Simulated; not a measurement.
Ga3PN2 (6 atoms in the cell), run with an electronic-structure code.

```
crystal:
  lattice:
    - [5.6537115552, 0.0, 0.0]
    - [-2.8268557776, 4.8962578325, 0.0]
    - [0.0, 0.0, 2.8353068418]
  atoms:
    - { symbol: Ga, position: [0.5, 0.0, 0.5] }
    - { symbol: Ga, position: [0.0, 0.5, 0.5] }
    - { symbol: Ga, position: [0.5, 0.5, 0.5] }
    - { symbol: P, position: [0.0, 0.0, 0.0] }
    - { symbol: "N", position: [0.3333333333, 0.6666666667, 0.0] }
    - { symbol: "N", position: [0.6666666667, 0.3333333333, 0.0] }
basis:
  ecutwfc: 420
kpoints:
  mp_grid: { grid: [1, 1, 1] }
hamiltonian:
  xc: pbe
scf:
  occupations: { method: gaussian, width: 0.1 }
  max_iter: 60
output:
  forces: true
  eigenvalues: true
  stress: true
```

Run as:
```bash
dft run input.yaml --threads 1 --pin off --max-ram 2560MiB --backend cpu --events-out ev --progress --plain --runs-dir out
```

Q: How does the iteration go?

A: It converged, after 8 iterations. The residual falls at every step. The input holds a fault (one k-point for a small cell). The SCF closed all the same, which doesn't make the results meaningful for the real system.

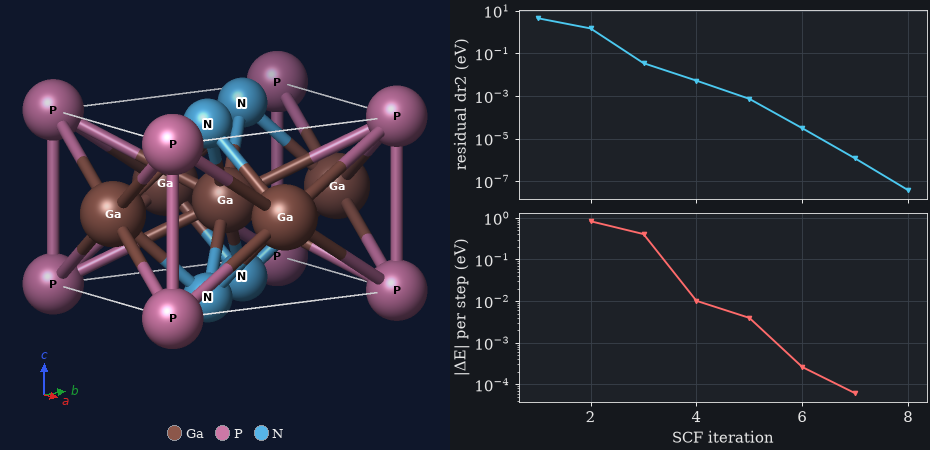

Beside the plot: the structure in its conventional cell.

SCF iterations of a calculation: density residual dr2, step-to-step change of the Harris–Foulkes energy. Energy differences below 3 × 10⁻⁶ eV aren't drawn. The starting density is a sum of atomic densities corrected by a trained network.

The run behind this (6 atoms in its input) needed 0.66 s of wall time on one thread of AMD EPYC 7R43 (Zen 3), with a peak memory of 0.34 GiB. The host was shared, and the program was a development build.
